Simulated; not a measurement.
# MgI₂: what Al Kα photoemission sees of the valence band

MgI₂, trigonal, space group P3̄m1 (No. 164), a = 4.140 Å and c = 6.880 Å. A PBEsol calculation by the program (a plane-wave cutoff of 420 eV and 12 × 12 × 4 k-points); the density of states was taken on 12 × 12 × 6 k-points. Each shell's density of states is weighted with its atomic cross section and its angular factor (linearly polarised light, analyser at 30°) and broadened (Gaussian of 0.6 eV, Lorentzian of 0.05 eV).

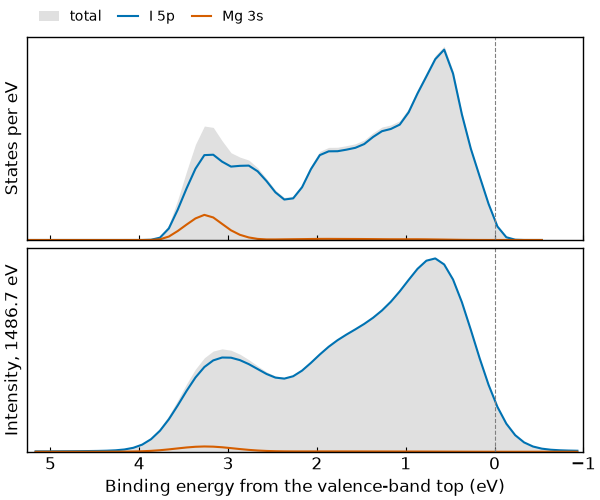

Nearly all filled states in the plot are I 5p, so the spectrum follows the density of states. In the plot the spectrum peaks at 0.7 eV (I 5p, 100 %) and 3.1 eV (I 5p, 91 %). Another strong line lies outside the plot: I 5s at 11.4 eV.

Measured spectra hold satellites and a background too, and their peaks are shifted by self-energy effects. The run has no spin–orbit coupling, which matters for I.

The run (SCF, fields at the nuclei and DOS, PBEsol, MgI2, 3 atoms, k-mesh 12×12×4, cutoff 420 eV, dense mesh 12×12×6) took 5.5 s on 4 threads of Intel Xeon Platinum 8488C (Sapphire Rapids), shared host.
